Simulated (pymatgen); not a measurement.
# X-ray and neutron powder patterns of Ti₂FeRh₅B₂

Ti₂FeRh₅B₂, tetragonal, space group P4/mbm (No. 127), a = 9.087 Å and c = 3.111 Å (computed by DFT). Both patterns were computed from this one structure by kinematic theory, for Mo Kα radiation (0.7107 Å) and neutrons of 2.0775 Å (nuclear scattering alone). The axis d doesn’t depend on the wavelength, so lines of the same planes stand at the same place.

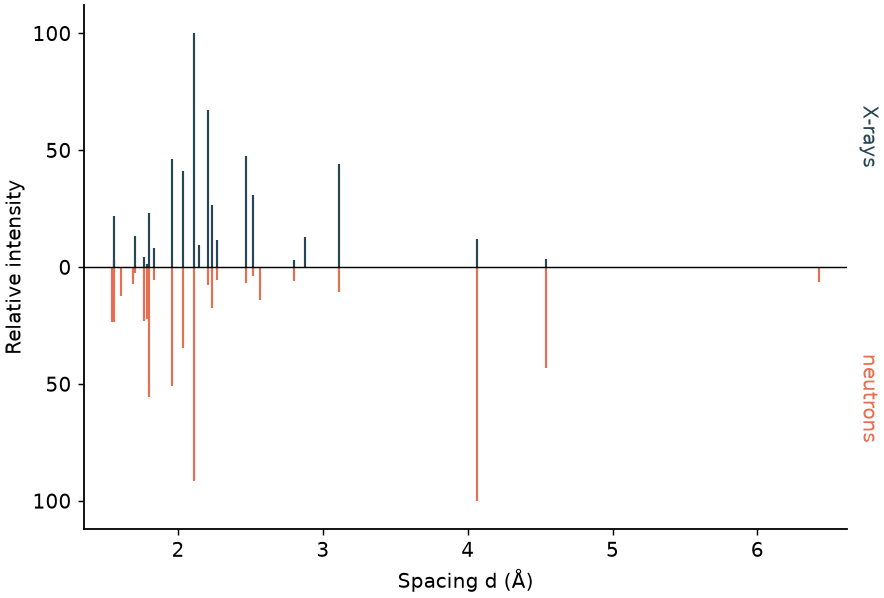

In the range that both cover, (311) (d = 2.111 Å) is the strongest line with X-rays and (210) (d = 4.064 Å) with neutrons. (210) goes from 12 % with X-rays to 100 % with neutrons. (410) goes from 67 % with X-rays to 8 % with neutrons. X-rays scatter from electrons, so Rh with 45 of them outweighs B with 5, and the atoms' scattering falls off towards small d. Neutrons scatter from nuclei, without such a fall-off, and with scattering lengths that have nothing to do with the number of electrons: 5.9 fm for Rh, 9.4 fm for Fe, −3.4 fm for Ti and 5.3 fm for B. The negative sign of Ti means a phase opposite to that of the other nuclei. The X-ray pattern was computed with B factors of 0.5 to 0.9 Å², the neutron pattern with the atoms at rest. Both patterns are scaled to their strongest line in the range shown, and some weak lines are left out. The structure is taken as given: this run doesn't tell whether it is the form that the compound takes at room conditions.

Measured cost of the runs behind these results (pymatgen, Ti2FeB2Rh5), all on 1 thread of Arm Neoverse V2, shared host:

| run | wall time |
| --- | --- |
| X-ray powder pattern | 1.3 s |
| neutron powder pattern | 1.2 s |
